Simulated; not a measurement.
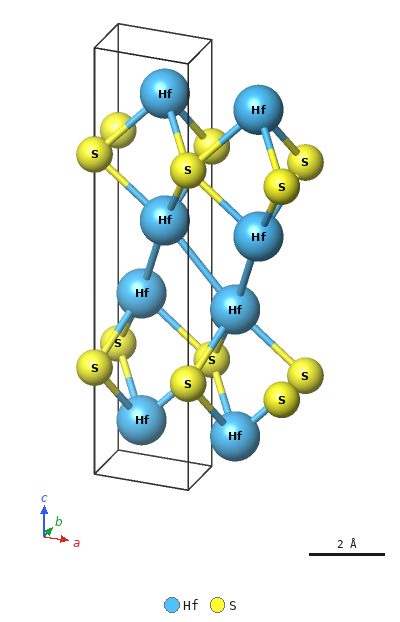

Figure 1. The structure as given in the input (ball-and-stick view of the cell of the calculation, repeated 2 × 1 × 1, seen slightly off an axis). An atom can appear more than once, as a periodic image. Near neighbours in the periodic cell (some may lie outside the picture): Hf has 3 Hf at 3.06 Å and 3 S at 2.60 Å; S has 6 Hf at 2.60 Å.

## Optical-spectrum calculation, with input and output: Hf₂S

Hf₂S (6 atoms in the cell), computed with DFT PBEsol, scalar-relativistic, plane waves, PAW, no spin polarisation.

The structure derives from a Materials Project entry. It belongs to a series of runs on one base structure; here: independent-particle dielectric function.

Log
```
Warning: checkpoint.read: basis.xc_grid differs: saved 2, current 1 (points along each axis for each point of the dense box; where the key is left out runs that use forces, runs that use the stress, dielectric runs by a finite field, finite-displacement phonons, runs of phonons.displacement_patterns under a GGA or a meta-GGA, phonons by method: dfpt, dielectric runs by the response, runs on support functions, runs on PAW files under a meta-GGA or a hybrid on one, runs at kind: all_electron or under a hybrid on a GGA, runs under a text's formulas of a gradient, and runs on PAW files that evaluate rPW86 or Becke's exchange or LYP's correlation can take a finer level, which can go by the root key accuracy; a number is taken as typed: the saved number, typed, holds this deck to the state's level, where the deck is accepted there); the SCF iterates at this deck's level from the saved density; a trajectory continued from that state goes on on another energy surface; basis.xc_grid: 2, typed and accepted, keeps it on the saved one
scf.n_extra_bands = 24 over 58 filled bands (N_el = 116.0): the run solves 82 bands
Engine: dft, x86_64-unknown-linux-gnu
Pseudopotentials: kind: paw
Pseudopotential: Hf, paw, valence charge 26, recommended cutoff 420 eV (normal), Hf.paw
Pseudopotential: S, paw, valence charge 6, recommended cutoff 420 eV (normal), S.paw
Functional definition: PBEsol
  exchange = pbesol_x
  correlation = pbesol_c
Crystal: 6 atoms, lattice volume = 113.134 Å³
Basis set: ecut = 420 eV, 2259 PW (Γ)
Bands: 82, of which v1, the nominal top of the filled ones, is band 58 counted from 1 (57 counted from 0)
Symmetry: 24 space group operations
Space group: P63/mmc (ITA 194), of the structure as read, at distance tolerance 4.8e-5 Å
k-points: 57 of 576
Non-local potential: Hf, projectors of the file, l = 0: 3, l = 1: 2, l = 2: 2, l = 3: 3
Non-local potential: S, projectors of the file, l = 0: 2, l = 1: 2, l = 2: 2
PAW form: soft (Blöchl's): semilocal exchange-correlation on the pseudo side does not see the compensation charge
PAW frozen core: Hf, regenerated for the run's functional, and the local potential with it (the file was generated under x = pbe(κ = 0.804, μ = 0.2195149727645171), c = pbe(β = 0.06672455060314922))
PAW frozen core: S, regenerated for the run's functional, and the local potential with it (the file was generated under x = pbe(κ = 0.804, μ = 0.2195149727645171), c = pbe(β = 0.06672455060314922))
PAW one-centre angular grid: Hf, 590 points (default); XC on 64 Gauss nodes
PAW one-centre angular grid: S, 110 points (default); XC on 64 Gauss nodes
Initial density: read from a saved state, or passed on in memory by an earlier SCF of this step, an earlier step, the calling program or the single point that the run made first
Initial wavefunctions: pseudopotential atomic-orbital guess
Functional: x = pbesol(κ = 0.804, μ = 0.12345679012345678), c = pbesol(β = 0.046)
iter 1 solved again at ethr=1.48e-7 eV; its pass at ethr=3.10e-3 eV (dr2=1.72e-4 eV) is discarded
SCF iter   1: F=—  HF=-64168.631272 eV  |F-HF|=—  |Δ(HF+E_count)|=         —  Δρ=1.16e-6  dr2=7.22e-10  ethr=1.48e-7  ⟨swp⟩=3.0  Hψ=27015  notcnv=0
eigensolver tolerance schedule: the retry pair's looser diagonalisation over-reported the residual by 238014.69 of it (diagonalisation noise at an unbounded share of the residual, at the tolerance the schedule requests for it); recorded, not acted on — ethr = c·dr2/N_el stays at c = 1.0e-1
preconditioner: auto → Kerker (q_TF=auto, 2.740 Å⁻¹)  [metal: Δε(μ)=0.030 eV  Ē_g=19.459 eV  σ=0.150 eV  W_gap=0.05  n_scr=52 (ndim 8)  ℏωp=36.3 eV  f_vac=0.000  D(μ)=2.63/eV (n_scr^D=6)]
SCF iter   2: F=—  HF=-64168.631268 eV  |F-HF|=—  |Δ(HF+E_count)|=   4.05e-6  Δρ=7.74e-7  dr2=3.36e-10  ethr=1.00e-12  ⟨swp⟩=4.3  Hψ=13641  notcnv=0
SCF iter   3: F=—  HF=-64168.631268 eV  |F-HF|=—  |Δ(HF+E_count)|=  5.31e-10  Δρ=4.84e-7  dr2=1.05e-10  ethr=1.00e-12  ⟨swp⟩=2.0  Hψ=6270  notcnv=0
SCF iter   4: F=-64168.631268 eV  HF=-64168.631268 eV  |F-HF|=1.46e-11  |Δ(HF+E_count)|=  9.46e-11  Δρ=1.23e-7  dr2=6.80e-12  ethr=1.00e-12  ⟨swp⟩=3.3  Hψ=15972  notcnv=0
SCF 1 converged in 4 iterations: F = -64168.631268 eV  dr2 = 6.80e-12
  greatest PAW one-centre occupation: 0.998 electrons in one spin orbital (limit 2), on the Hf atom at site 2 (counted from 0), in its partial waves of l = 3
```

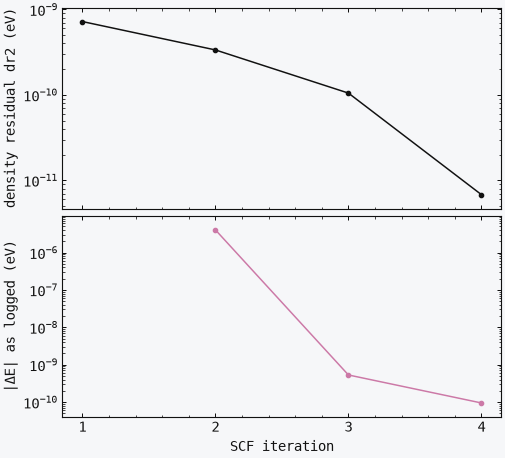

Figure 2. Convergence of the self-consistent field: density residual dr2 and size of the energy change against the SCF iteration. The residual falls at every step.

```
NSCF: frozen V_eff on 244 k-points
Optics k sum: 0 of 244 k-points
Optics k sum: 13 of 244 k-points
Optics k sum: 25 of 244 k-points
Optics k sum: 37 of 244 k-points
Optics k sum: 49 of 244 k-points
Optics k sum: 61 of 244 k-points
Optics k sum: 74 of 244 k-points
Optics k sum: 86 of 244 k-points
Optics k sum: 98 of 244 k-points
Optics k sum: 110 of 244 k-points
Optics k sum: 122 of 244 k-points
Optics k sum: 135 of 244 k-points
Optics k sum: 147 of 244 k-points
Optics k sum: 159 of 244 k-points
Optics k sum: 171 of 244 k-points
Optics k sum: 183 of 244 k-points
Optics k sum: 196 of 244 k-points
Optics k sum: 208 of 244 k-points
Optics k sum: 220 of 244 k-points
Optics k sum: 232 of 244 k-points
Optics k sum: 244 of 244 k-points
Optics k sum: 0 of 244 k-points
Optics k sum: 13 of 244 k-points
Optics k sum: 25 of 244 k-points
Optics k sum: 37 of 244 k-points
Optics k sum: 49 of 244 k-points
Optics k sum: 61 of 244 k-points
Optics k sum: 74 of 244 k-points
Optics k sum: 86 of 244 k-points
Optics k sum: 98 of 244 k-points
Optics k sum: 110 of 244 k-points
Optics k sum: 122 of 244 k-points
Optics k sum: 135 of 244 k-points
Optics k sum: 147 of 244 k-points
Optics k sum: 159 of 244 k-points
Optics k sum: 171 of 244 k-points
Optics k sum: 183 of 244 k-points
Optics k sum: 196 of 244 k-points
Optics k sum: 208 of 244 k-points
Optics k sum: 220 of 244 k-points
Optics k sum: 232 of 244 k-points
Optics k sum: 244 of 244 k-points
Optics k sum: 0 of 244 k-points
Optics k sum: 13 of 244 k-points
Optics k sum: 25 of 244 k-points
Optics k sum: 37 of 244 k-points
Optics k sum: 49 of 244 k-points
Optics k sum: 61 of 244 k-points
Optics k sum: 74 of 244 k-points
Optics k sum: 86 of 244 k-points
Optics k sum: 98 of 244 k-points
Optics k sum: 110 of 244 k-points
Optics k sum: 122 of 244 k-points
Optics k sum: 135 of 244 k-points
Optics k sum: 147 of 244 k-points
Optics k sum: 159 of 244 k-points
Optics k sum: 171 of 244 k-points
Optics k sum: 183 of 244 k-points
Optics k sum: 196 of 244 k-points
Optics k sum: 208 of 244 k-points
Optics k sum: 220 of 244 k-points
Optics k sum: 232 of 244 k-points
Optics k sum: 244 of 244 k-points
SCF converged after 4 iterations
Free energy (F): -64168.631268 eV
Harris-Foulkes:  -64168.631268 eV  (|F-HF|=1.46e-11)
Internal energy: -64168.428002 eV  (E = F + TS)
E sigma→0 (E₀):  -64168.529635 eV
Entropy (-TS):   -0.203266 eV (-33.878 meV/atom)
Fermi energy:    18.681528 eV
--- Per-component energies (eV) ---
  E_band       = 118.847676
  E_kinetic    = 1916.306825
  E_local      = -22008.645131  (includes V_loc(G=0)·N_el)
  E_nonlocal   = -4898.451213
  E_hartree    = 10341.620338
  E_xc         = -1386.834964
  E_vxc        = -1243.766017  (∫ρ·V_xc dr)
  E_paw        = -28396.502924  (= ΣΔE_a)
  E_vpaw       = 5670.162387  (= ΣTr[D̂ρ^β])
  E_aug_tail   = -0.000002  (compensation charges beyond the density's cutoff)
  E_ewald      = -19741.049197
  E_core_change = 5.128265  (= ΣΔE_core)
  E_smearing   = -0.203266  (= −TS)
  E_closure    = 0.000000  (closes the sum)
  Σ components = -64168.631268   (vs F -64168.631268, Δ=0.00e0)
--- Band table (eV; the first three rows and the last of 57) ---
  k-point 0: bands = ["-43.3681", "-43.3647", "-43.3213", "-43.3179", "-12.4439", "-12.3130", "-11.9823", "-11.8769", "-11.8769", "-11.8666", "-11.8666", "-11.8387", "-11.7799", "-11.7799", "-11.7694", "-11.7694", "3.2495", "3.3783", "6.6560", "6.6600", "6.6600", "6.6695", "6.6720", "6.6720", "6.6731", "6.6731", "6.6783", "6.6783", "6.6820", "6.6821", "6.6952", "6.6998", "6.7021", "6.7062", "6.7062", "6.7068", "6.7068", "6.7074", "6.7132", "6.7132", "6.7209", "6.7209", "6.7464", "6.7465", "6.7499", "6.7500", "10.7642", "11.6941", "14.1591", "15.3125", "15.3125", "15.5037", "15.5037", "15.6219", "17.1904", "18.6136", "18.6572", "19.2151", "19.2151", "19.2952", "19.2952", "19.5884", "19.5884", "20.6294", "20.6294", "21.2654", "21.6945", "21.6945", "22.0063", "22.0063", "22.0281", "22.6793", "22.6793", "23.6455", "23.6455", "23.8618", "27.0126", "27.4085", "27.5307", "28.8763", "28.8763", "29.2994"]
  k-point 1: bands = ["-43.3677", "-43.3652", "-43.3208", "-43.3184", "-12.4289", "-12.3384", "-11.9550", "-11.8755", "-11.8755", "-11.8683", "-11.8683", "-11.8556", "-11.7782", "-11.7782", "-11.7708", "-11.7708", "3.2679", "3.3589", "6.6572", "6.6613", "6.6613", "6.6660", "6.6695", "6.6695", "6.6740", "6.6740", "6.6775", "6.6775", "6.6830", "6.6845", "6.6931", "6.6978", "6.7047", "6.7076", "6.7076", "6.7079", "6.7081", "6.7081", "6.7131", "6.7131", "6.7194", "6.7194", "6.7464", "6.7465", "6.7500", "6.7500", "10.8711", "11.5125", "14.4073", "15.3387", "15.3387", "15.4233", "15.4738", "15.4738", "17.2850", "18.0254", "19.1484", "19.1484", "19.2349", "19.2349", "19.3552", "19.8472", "19.8472", "20.6921", "20.6921", "20.8379", "21.3501", "21.3501", "21.8015", "21.8015", "22.4571", "23.0853", "23.0853", "23.6660", "23.6840", "23.6840", "27.0027", "27.2178", "27.7875", "28.7594", "28.7594", "28.9621"]
  k-point 2: bands = ["-43.3665", "-43.3665", "-43.3195", "-43.3195", "-12.3883", "-12.3883", "-11.9007", "-11.9007", "-11.8720", "-11.8720", "-11.8720", "-11.8720", "-11.7744", "-11.7744", "-11.7744", "-11.7744", "3.3129", "3.3129", "6.6607", "6.6607", "6.6650", "6.6650", "6.6650", "6.6650", "6.6757", "6.6757", "6.6757", "6.6757", "6.6850", "6.6850", "6.6939", "6.6939", "6.7074", "6.7074", "6.7090", "6.7090", "6.7090", "6.7090", "6.7155", "6.7155", "6.7155", "6.7155", "6.7464", "6.7464", "6.7500", "6.7500", "11.1586", "11.1586", "14.9361", "14.9361", "15.4044", "15.4044", "15.4044", "15.4044", "17.5672", "17.5672", "19.1472", "19.1472", "19.1472", "19.1472", "20.1202", "20.1202", "20.3579", "20.3579", "20.3579", "20.3579", "21.4102", "21.4102", "21.4102", "21.4102", "23.1297", "23.1297", "23.5527", "23.5527", "23.5527", "23.5527", "27.0200", "27.0200", "28.5437", "28.5437", "28.6764", "28.6764"]
  k-point 56: bands = ["-43.3217", "-43.3217", "-43.3185", "-43.3185", "-12.2591", "-12.2591", "-12.2193", "-12.2193", "-12.2035", "-12.2035", "-12.0143", "-12.0143", "-11.9367", "-11.9367", "-11.8860", "-11.8860", "4.5953", "4.5953", "6.6711", "6.6711", "6.6803", "6.6803", "6.6822", "6.6822", "6.6835", "6.6835", "6.6895", "6.6895", "6.6923", "6.6923", "6.6984", "6.6984", "6.6984", "6.6984", "6.7022", "6.7022", "6.7111", "6.7111", "6.7152", "6.7152", "6.7335", "6.7335", "6.7336", "6.7336", "6.7632", "6.7632", "12.1556", "12.1556", "12.3866", "12.3866", "13.1079", "13.1079", "17.0261", "17.0261", "17.5014", "17.5014", "17.9846", "17.9846", "18.8797", "18.8797", "20.9308", "20.9308", "21.5914", "21.5914", "22.0992", "22.0992", "22.8034", "22.8034", "22.9955", "22.9955", "24.6013", "24.6013", "25.0928", "25.0928", "25.6114", "25.6114", "28.0352", "28.0352", "28.0958", "28.0958", "28.3303", "28.3303"]
```

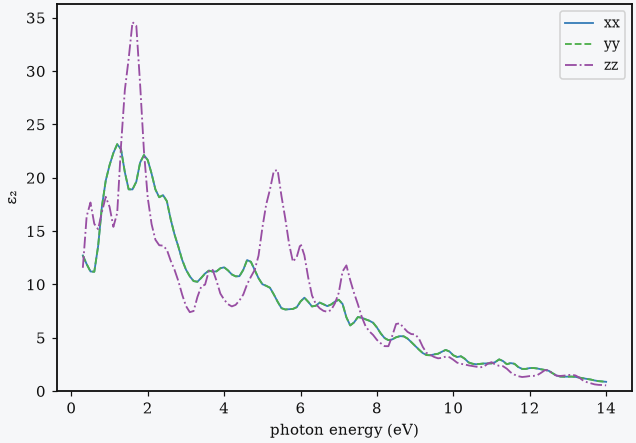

Figure 3. Imaginary part of the dielectric function from interband transitions of independent particles. Its largest value, about 25 on average over the axes, is at 1.7 eV.

This output came from the following input.

Input
```yaml
crystal:
  lattice:
    - [3.3401672231, 0.0, 0.0]
    - [-1.6700836116, 2.8926696681, 0.0]
    - [0.0, 0.0, 11.709147181]
  atoms:
    - { symbol: Hf, position: [0.6666666667, 0.3333333333, 0.8987137188] }
    - { symbol: Hf, position: [0.3333333333, 0.6666666667, 0.3987137188] }
    - { symbol: Hf, position: [0.6666666667, 0.3333333333, 0.6012862812] }
    - { symbol: Hf, position: [0.3333333333, 0.6666666667, 0.1012862812] }
    - { symbol: S, position: [0.0, 0.0, 0.75] }
    - { symbol: S, position: [0.0, 0.0, 0.25] }
basis:
  ecutwfc: 420
kpoints:
  mp_grid: { grid: [12, 12, 4] }
hamiltonian:
  xc: pbesol
scf:
  occupations: { method: fermi_dirac, width: 0.15 }
  n_extra_bands: 24
output:
  eigenvalues: true
  optics: { e_range: [0, 14], sigma: 0.1, nscf_kmesh: { grid: [24, 24, 6] } }
checkpoint:
  read: start.run
  write: ck
  compress: false
  write_wavefunctions: false
  write_every: 100000
```

Launched with:
```bash
dft run input.yaml --threads 2 --pin off --max-ram 6144MiB --backend cpu --events-out ev --progress --plain --runs-dir out
```

Summary

```csv
quantity,value
outcome,converged
space group (tolerance 0.01 Å),P6₃/mmc (194)
electrons treated,116
free energy,−64168.6313 eV
Fermi energy,18.682 eV
gap on the k-point mesh,none (metallic)
hardware,"2 threads of Intel Xeon (Granite Rapids), 192 GiB of memory available, shared host"
wall time,18 min (CPU time 28 min)
peak memory,3.8 GiB
```

Notes

Results for this metal are sensitive to the k-point mesh. The program warns: the optical spectrum is taken on partly filled bands. Spin–orbit coupling is left out, which matters for Hf.
